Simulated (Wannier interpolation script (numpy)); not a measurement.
# Orbital and spin Hall conductivity of TiOs

TiOs (space group Pm3̄m, No. 221), a = 3.080 Å. The run is a PBE calculation with spin–orbit coupling in the unnamed code; Wannier functions (5 × 5 × 5 k-points) carry it to the 80 × 80 × 80 points of the sum, with Fermi occupations at 300 K. Both curves are the component with angular momentum along z, current along x and field along y. The orbital current counts angular momentum about the atoms, in d and f shells and in the p shells of p-block atoms. Counting the metals' outer p shells too can change it greatly.

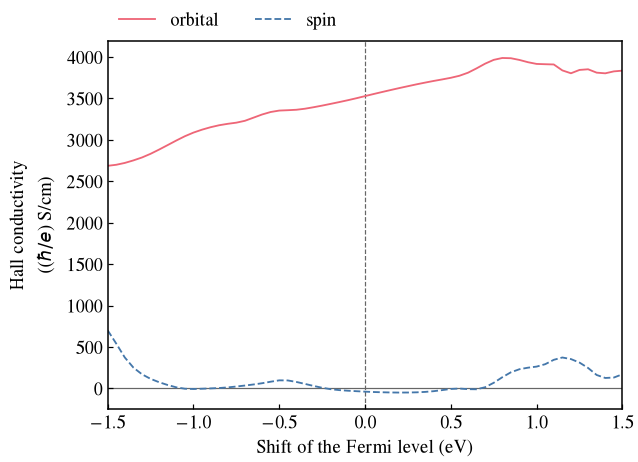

At the Fermi level the orbital Hall conductivity is 3530 (ħ/e) S/cm and the spin Hall conductivity −38 (ħ/e) S/cm. The spin curve passes near zero there, so the ratio of the two means little. Moving along the axis means filling or emptying the same bands, so it only hints at what an alloy would do. The sum holds the intrinsic contribution only, without scattering.

Run time: 73 s on 2 threads of Arm Neoverse V2, shared host (Wannier interpolation script, sums over meshes up to 80×80×80, PBE, spin-orbit, TiOs, 2 atoms, k-mesh 5×5×5, cutoff 420 eV). The earlier runs whose files it reads are not counted.
